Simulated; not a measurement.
CaMoO$_{4}$: geometry relaxation (part 1 of 2)

CaMoO$_{4}$ (I4₁/a, 12 atoms in the cell), computed with DFT PBEsol, scalar-relativistic, plane waves, PAW, no spin polarisation.

The structure derives from an entry of the Crystallography Open Database.

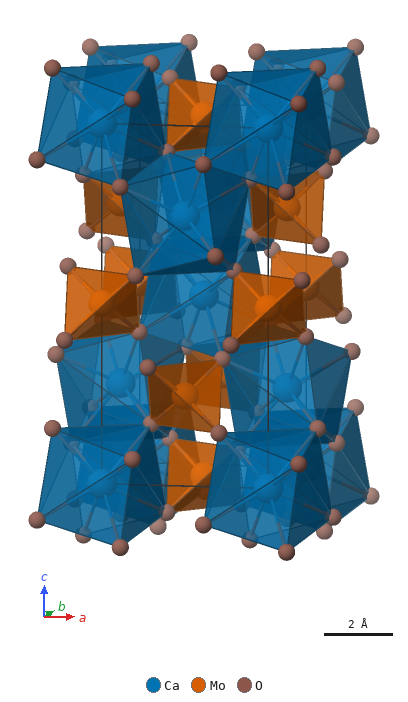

The structure as given in the input (polyhedral view of the cell 2 times as large as that of the calculation, set on its symmetry axes, seen slightly off an axis; polyhedra are completed across the faces of the cell). An atom can appear more than once, as a periodic image.

Input file
```yaml
crystal:
  lattice:
    - [-2.5115977705, 2.5115977705, 5.3467957201]
    - [2.5115977705, -2.5115977705, 5.3467957201]
    - [2.5115977705, 2.5115977705, -5.3467957201]
  atoms:
    - { symbol: Ca, position: [0.75, 0.25, 0.5] }
    - { symbol: Ca, position: [0.0, 0.0, 0.0] }
    - { symbol: Mo, position: [0.25, 0.75, 0.5] }
    - { symbol: Mo, position: [0.5, 0.5, 0.0] }
    - { symbol: O, position: [0.5820907121, 1.0095541388, 0.9109593843] }
    - { symbol: O, position: [0.7595541388, 0.3485947545, 0.9274634267] }
    - { symbol: O, position: [0.0985947545, 0.6711313278, 0.0890406157] }
    - { symbol: O, position: [0.4211313278, 0.8320907121, 0.0725365733] }
    - { symbol: O, position: [0.1679092879, 0.2404458612, 0.5890406157] }
    - { symbol: O, position: [-0.0095541387, 0.9014052455, 0.5725365733] }
    - { symbol: O, position: [0.6514052455, 0.5788686722, 0.4109593843] }
    - { symbol: O, position: [0.3288686722, 0.4179092879, 0.4274634267] }
basis:
  ecutwfc: 420
kpoints:
  mp_grid: { grid: [6, 6, 6] }
hamiltonian:
  xc: pbesol
scf:
  occupations: { method: fixed }
output:
  forces: true
  stress: true
  eigenvalues: true
relax:
  adjacent_minimum: "off"
  f_tol: 0.002
  max_steps: 60
  cell: { stress_tol: 0.02, p_target: 13.9 }
```

Command:
```bash
dft run input.yaml --threads 8 --pin off --max-ram 22528MiB --backend cpu --events-out ev --progress --plain --runs-dir out
```

Log
```
Engine: dft, x86_64-unknown-linux-gnu
Pseudopotentials: kind: paw
Pseudopotential: Ca, paw, valence charge 10, recommended cutoff 420 eV (normal), Ca.paw
Pseudopotential: Mo, paw, valence charge 14, recommended cutoff 420 eV (normal), Mo.paw
Pseudopotential: O, paw, valence charge 6, recommended cutoff 420 eV (normal), O.paw
Functional definition: PBEsol
  exchange = pbesol_x
  correlation = pbesol_c
Crystal: 12 atoms, lattice volume = 134.913 Å³
Basis set: ecut = 420 eV, 2597 PW (Γ), exchange–correlation on 90×90×90 points (8 copies of the dense FFT grid, shifted against one another)
Bands: 60, of which v1, the nominal top of the filled ones, is band 48 counted from 1 (47 counted from 0)
Symmetry: 8 space group operations
Space group: I41/a (ITA 88), of the structure as read, at distance tolerance 5.1e-5 Å
k-points: 36 of 216
Non-local potential: Ca, projectors of the file, l = 0: 3, l = 1: 2, l = 2: 2
Non-local potential: Mo, projectors of the file, l = 0: 3, l = 1: 2, l = 2: 2, l = 3: 1
Non-local potential: O, projectors of the file, l = 0: 2, l = 1: 2, l = 2: 1
PAW form: soft (Blöchl's): semilocal exchange-correlation on the pseudo side does not see the compensation charge
PAW frozen core: Ca, regenerated for the run's functional, and the local potential with it (the file was generated under x = pbe(κ = 0.804, μ = 0.2195149727645171), c = pbe(β = 0.06672455060314922))
PAW frozen core: Mo, regenerated for the run's functional, and the local potential with it (the file was generated under x = pbe(κ = 0.804, μ = 0.2195149727645171), c = pbe(β = 0.06672455060314922))
PAW frozen core: O, regenerated for the run's functional, and the local potential with it (the file was generated under x = pbe(κ = 0.804, μ = 0.2195149727645171), c = pbe(β = 0.06672455060314922))
PAW one-centre angular grid: Ca, 110 points (default); XC on 64 Gauss nodes
PAW one-centre angular grid: Mo, 590 points (default); XC on 64 Gauss nodes
PAW one-centre angular grid: O, 110 points (default); XC on 64 Gauss nodes
Initial density: superposition of atomic densities (neutral atoms: chi_scale 0, normalization atom), corrected by the library's trained network
Initial wavefunctions: pseudopotential atomic-orbital guess
Functional: x = pbesol(κ = 0.804, μ = 0.12345679012345678), c = pbesol(β = 0.046)
SCF iter   1: F=—  HF=-17879.144170 eV  |F-HF|=—  |Δ(HF+E_count)|=         —  Δρ=1.58e-2  dr2=2.69e-1  ethr=1.77e-3  ⟨swp⟩=5.0  Hψ=7755  notcnv=0  defer=343
preconditioner: auto → Resta (q_TF=auto, 2.578 Å⁻¹)  ε∞=5.2  [insulator: Δε(μ)=3.175 eV  Ē_g=13.522 eV  n_scr=36 (ndim 8)  ℏωp=27.9 eV  f_vac=0.027  ε∞_Penn≈5.2]
SCF iter   2: F=—  HF=-17879.090546 eV  |F-HF|=—  |Δ(HF+E_count)|=   5.36e-2  Δρ=5.64e-3  dr2=5.36e-2  ethr=2.81e-4  ⟨swp⟩=2.0  Hψ=3413  notcnv=0  defer=340
SCF iter   3: F=—  HF=-17879.081055 eV  |F-HF|=—  |Δ(HF+E_count)|=   9.49e-3  Δρ=2.05e-3  dr2=4.51e-3  ethr=5.58e-5  ⟨swp⟩=2.0  Hψ=2805  notcnv=0  defer=359
SCF iter   4: F=—  HF=-17879.080264 eV  |F-HF|=—  |Δ(HF+E_count)|=   7.91e-4  Δρ=5.21e-4  dr2=2.74e-4  ethr=4.70e-6  ⟨swp⟩=2.8  Hψ=3583  notcnv=0  defer=360
SCF iter   5: F=—  HF=-17879.080339 eV  |F-HF|=—  |Δ(HF+E_count)|=   7.54e-5  Δρ=7.36e-5  dr2=9.76e-6  ethr=2.85e-7  ⟨swp⟩=2.7  Hψ=3378  notcnv=0  defer=290
SCF iter   6: F=—  HF=-17879.080326 eV  |F-HF|=—  |Δ(HF+E_count)|=   1.36e-5  Δρ=2.18e-5  dr2=7.50e-7  ethr=1.02e-8  ⟨swp⟩=2.0  Hψ=2733  notcnv=0  defer=288
SCF iter   7: F=-17879.080327 eV  HF=-17879.080327 eV  |F-HF|=3.28e-8  |Δ(HF+E_count)|=   1.03e-6  Δρ=4.43e-6  dr2=2.67e-8  ethr=1.04e-10  ⟨swp⟩=12.6  Hψ=11664  notcnv=0
SCF 1 converged in 7 iterations: F = -17879.080327 eV  dr2 = 2.67e-8
  greatest PAW one-centre occupation: 0.999 electrons in one spin orbital (limit 2), on the Mo atom at site 3 (counted from 0), in its partial waves of l = 0
relax step   1: F+E_penalty+E_count = -17879.08032667 eV  Δ(F+E_penalty+E_count) = +0.000e0 eV  max|allowed force component| = 2.909e-3 eV/Å  Δτ_max = 0.0000 Å  P = +13.874 GPa  Ω = 134.913 Å³  (7 SCF iters, dr2 threshold 1.00e-7 eV, accepted)
Crystal: 12 atoms, lattice volume = 134.898 Å³
Initial density: handed on by an earlier stage of this run
Initial wavefunctions: those handed on with the density
iter 1 solved again at ethr=2.94e-9 eV; its pass at ethr=3.10e-3 eV (dr2=2.82e-6 eV) is discarded
SCF iter   1: F=—  HF=-17879.079098 eV  |F-HF|=—  |Δ(HF+E_count)|=         —  Δρ=4.56e-5  dr2=2.63e-6  ethr=2.94e-9  ⟨swp⟩=2.0  Hψ=7596  notcnv=0  defer=17
preconditioner: auto → Resta (q_TF=auto, 2.578 Å⁻¹)  ε∞=5.2  [insulator: Δε(μ)=3.306 eV  Ē_g=13.575 eV  n_scr=36 (ndim 8)  ℏωp=27.9 eV  f_vac=0.024  ε∞_Penn≈5.2]
SCF iter   2: F=—  HF=-17879.079096 eV  |F-HF|=—  |Δ(HF+E_count)|=   2.17e-6  Δρ=2.35e-5  dr2=5.85e-7  ethr=2.73e-9  ⟨swp⟩=2.0  Hψ=3015  notcnv=0  defer=17
SCF iter   3: F=—  HF=-17879.079096 eV  |F-HF|=—  |Δ(HF+E_count)|=   7.72e-8  Δρ=1.22e-5  dr2=1.34e-7  ethr=6.10e-10  ⟨swp⟩=2.1  Hψ=2529  notcnv=0  defer=17
SCF iter   4: F=—  HF=-17879.079096 eV  |F-HF|=—  |Δ(HF+E_count)|=   1.27e-8  Δρ=2.74e-6  dr2=8.31e-9  ethr=1.40e-10  ⟨swp⟩=2.0  Hψ=3335  notcnv=0  defer=17
SCF iter   5: F=-17879.079096 eV  HF=-17879.079096 eV  |F-HF|=3.27e-11  |Δ(HF+E_count)|=  1.71e-10  Δρ=3.66e-7  dr2=1.90e-10  ethr=1.95e-12  ⟨swp⟩=7.1  Hψ=9419  notcnv=0
SCF 2 converged in 5 iterations: F = -17879.079096 eV  dr2 = 1.90e-10
relax step   2: F+E_penalty+E_count = -17879.07909573 eV  Δ(F+E_penalty+E_count) = +1.231e-3 eV  max|allowed force component| = 8.509e-4 eV/Å  Δτ_max = 0.0003 Å  P = +13.902 GPa  Ω = 134.898 Å³  energy of the carried Pulay correction = +7.010e-5 eV  (5 SCF iters, dr2 threshold 1.87e-9 eV, accepted)
Initial wavefunctions: pseudopotential atomic-orbital guess (no wavefunctions were taken with the density)
iter 1 solved again at ethr=5.29e-8 eV; its pass at ethr=3.10e-3 eV (dr2=5.08e-5 eV) is discarded
SCF iter   1: F=—  HF=-17879.079061 eV  |F-HF|=—  |Δ(HF+E_count)|=         —  Δρ=1.44e-6  dr2=6.15e-10  ethr=5.29e-8  ⟨swp⟩=3.2  Hψ=12933  notcnv=0  defer=360
eigensolver tolerance schedule: the retry pair's looser diagonalisation over-reported the residual by 82625.78 of it (diagonalisation noise at an unbounded share of the residual, at the tolerance the schedule requests for it); recorded, not acted on — ethr = c·dr2/N_el stays at c = 1.0e-1
preconditioner: auto → Resta (q_TF=auto, 2.578 Å⁻¹)  ε∞=5.2  [insulator: Δε(μ)=3.305 eV  Ē_g=13.586 eV  n_scr=36 (ndim 8)  ℏωp=27.9 eV  f_vac=0.024  ε∞_Penn≈5.2]
SCF iter   2: F=—  HF=-17879.079043 eV  |F-HF|=—  |Δ(HF+E_count)|=   1.86e-5  Δρ=7.34e-7  dr2=2.33e-10  ethr=1.00e-12  ⟨swp⟩=3.9  Hψ=5482  notcnv=0  defer=315
SCF iter   3: F=—  HF=-17879.079043 eV  |F-HF|=—  |Δ(HF+E_count)|=  1.53e-10  Δρ=3.50e-7  dr2=8.30e-11  ethr=1.00e-12  ⟨swp⟩=1.0  Hψ=1872  notcnv=0  defer=315
SCF iter   4: F=—  HF=-17879.079043 eV  |F-HF|=—  |Δ(HF+E_count)|=  6.18e-11  Δρ=2.54e-7  dr2=9.99e-11  ethr=1.00e-12  ⟨swp⟩=2.0  Hψ=1995  notcnv=0  defer=315
SCF iter   5: F=-17879.079043 eV  HF=-17879.079043 eV  |F-HF|=3.64e-12  |Δ(HF+E_count)|=  7.28e-12  Δρ=4.68e-8  dr2=2.57e-12  ethr=1.00e-12  ⟨swp⟩=13.6  Hψ=13881  notcnv=0
SCF 3 converged in 5 iterations: F = -17879.079043 eV  dr2 = 2.57e-12
relax step   3: F+E_penalty+E_count = -17879.07904283 eV  Δ(F+E_penalty+E_count) = +5.290e-5 eV  max|allowed force component| = 8.459e-4 eV/Å  Δτ_max = 0.0000 Å  P = +13.901 GPa  Ω = 134.898 Å³  stress off target by 3.35e-3 GPa  SCF on the basis re-selected at this cell (its energy is not comparable with the rows above)  (5 SCF iters)
```

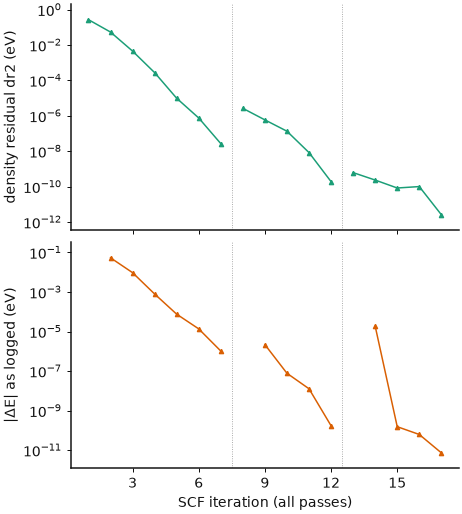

Convergence of the self-consistent field: density residual dr2 and size of the energy change against the SCF iteration. The dotted lines part the SCF passes of the relaxation: geometry steps, rejected trials and re-solves on a re-selected basis. The passes take 7, 5 and 5 iterations.

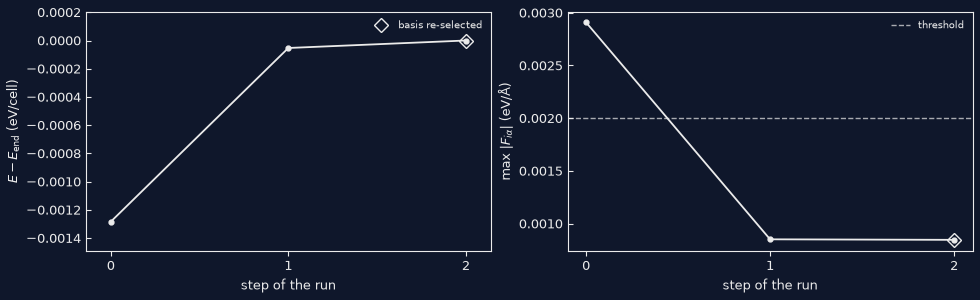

Progress of the relaxation, step by step (the first geometry is step 0 here and step 1 in the log). The atoms keep their places (all moves are under 0.005 Å). The lattice vectors keep their values. The space group stays I4_1/a (No. 88). The energy rises by 1.2 meV per cell of the calculation in 1 geometry step. With the target pressure of 13.9 GPa, the enthalpy E + pV changes by −0.1 meV per cell of the calculation. Largest force component: 0.0029 eV/Å at the start, 0.00085 eV/Å at the end. The pressure goes from 13.87 to 13.90 GPa. A last SCF at the same geometry on a re-selected plane-wave basis shifts the energy by +0.1 meV per cell of the calculation. (Atoms are counted from 1 in the order of the input.)

```
basis re-selected at this cell: Δ(F+E_penalty+E_count) = +5.290e-5 eV, ΔP = -0.001 GPa vs the last step (what re-selecting the basis moved, of the pressure what is left beyond the Pulay correction that the steps carried, after the strain that the cell walked since its last selection, with what the two solves' SCF thresholds leave and, on support functions, any second-order correction that the steps lacked; it is no measure of the basis error at this ecutwfc). This SCF's stress stands 3.35e-3 GPa from its target on what of the cell is left free (relax.cell.stress_tol is 2.00e-2 GPa) and its largest allowed force component is 8.46e-4 eV/Å (relax.f_tol is 2.00e-3 eV/Å): within both
SCF converged after 5 iterations
Free energy (F): -17879.079043 eV
Harris-Foulkes:  -17879.079043 eV  (|F-HF|=3.64e-12)
Internal energy: -17879.079043 eV  (E = F + TS)
E sigma→0 (E₀):  -17879.079043 eV
Fermi energy:    8.926312 eV
--- Per-component energies (eV) ---
  E_band       = -558.256599
  E_kinetic    = 2850.121396
  E_local      = -6133.424868  (includes V_loc(G=0)·N_el)
  E_nonlocal   = 802.258645
  E_hartree    = 2089.027056
  E_xc         = -1223.040582
  E_vxc        = -1550.446077  (∫ρ·V_xc dr)
  E_paw        = -9179.422310  (= ΣΔE_a)
  E_vpaw       = -704.839766  (= ΣTr[D̂ρ^β])
  E_aug_tail   = 0.019990  (compensation charges beyond the density's cutoff)
  E_ewald      = -7085.556861
  E_core_change = 0.938491  (= ΣΔE_core)
  E_smearing   = -0.000000  (= −TS)
  E_closure    = -0.000000  (closes the sum)
  Σ components = -17879.079043   (vs F -17879.079043, Δ=0.00e0)
```

A run of the PBEsol cell relaxation behind this (12 atoms in its input) took 7.3 s (wall time) on 8 threads of Intel Xeon Platinum 8375C (Ice Lake), with a peak memory of 0.88 GiB. The host was shared with other jobs. The program was a development build.
